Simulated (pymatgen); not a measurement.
# CdS with part of its S replaced by Se

Greenockite (CdS) (space group P6₃mc, No. 186), with a = 4.150 Å and c = 6.737 Å. Kinematic patterns for neutrons of 1.1545 Å, with 50 % of the S atoms replaced at random by Se. Each pattern is scaled to its strongest line.

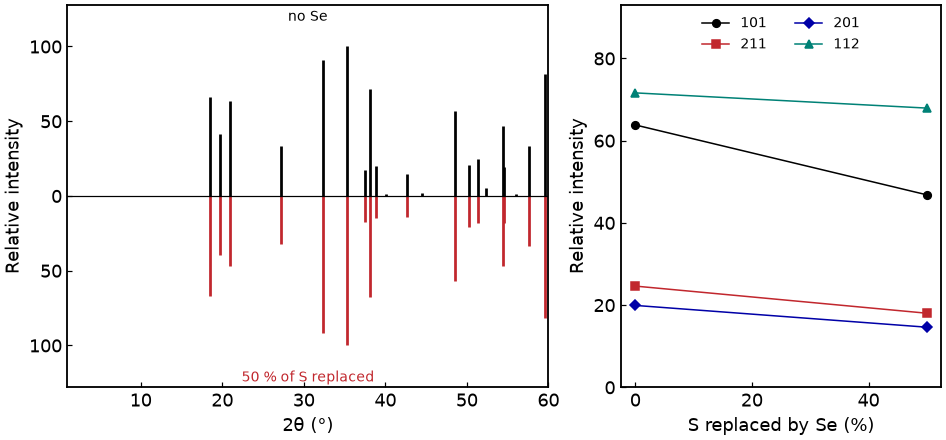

(101) at 20.98° changes most, from 64 % of the strongest line to 47 %. For neutrons S has a scattering length of 2.8 fm and Se one of 8.0 fm, so the site's average goes to 5.4 fm. The cell was kept fixed, so the lines stay where they are; in a real solid solution the lattice constants would change too and shift them.

Values given without a source come from calculations.

Measured cost of the runs behind these results (pymatgen, neutron powder pattern, CdS): 2 runs, 1.3 s each, on 1 thread of Arm Neoverse V2, shared host.
